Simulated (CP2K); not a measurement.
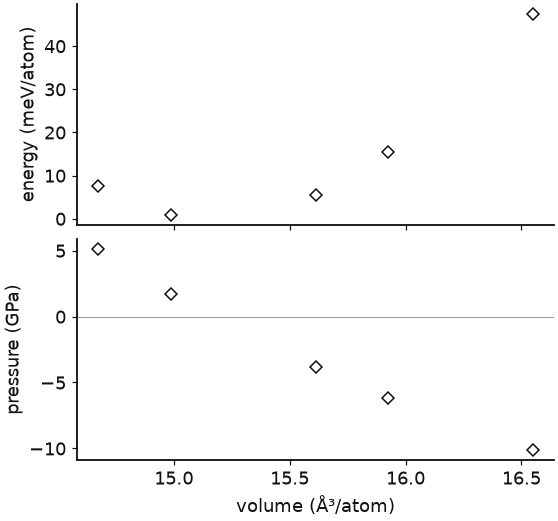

The plot gives the computed energy and pressure against volume for Ba₂IrO₄, space group I4/mmm (No. 139).

Cell as given: a = 7.299 Å, b = 7.299 Å, c = 7.299 Å, α = 147.92°, β = 147.92°, γ = 46.00°; 7 atoms.

Computed with CP2K 2026.2: DFT in Gaussian orbitals with a plane-wave density, no spin polarisation; energies at scaled volumes of the given cell, shape and fractions fixed, counted from the fit's minimum, third-order Birch-Murnaghan fit. Level: PBEsol.

k mesh 9×9×9; occupations Fermi–Dirac; smearing width 0.05 eV; potentials GTH PBE with UZH TZVP basis; density cutoff 8163 eV; program settings ngrids 4, basis sets Ir TZVP-MOLOPT-PBE-GTH-q17, basis sets Ba TZVP-MOLOPT-PBE-GTH-q10, basis sets O TZVP-MOLOPT-PBE-GTH-q6, cutoff ry 600 Ry.

The points at volume 15.30 Å³/atom and 16.24 Å³/atom are left out of the plot. What values does the calculation give there?

| volume (Å³/atom) | energy (meV/atom) | pressure (GPa) |
| --- | --- | --- |
| 15.30 | 0.52 | −1.23 |
| 16.24 | 29.48 | −8.26 |

Note: shape and atomic fractions are frozen while scaling, which makes layered, chain and framework solids too stiff.

Timing: the PBEsol equation of state behind this (7 atoms in its input) took 39 min (wall time) on 3 threads of Arm Neoverse V1. The host was shared, so the time is rough.
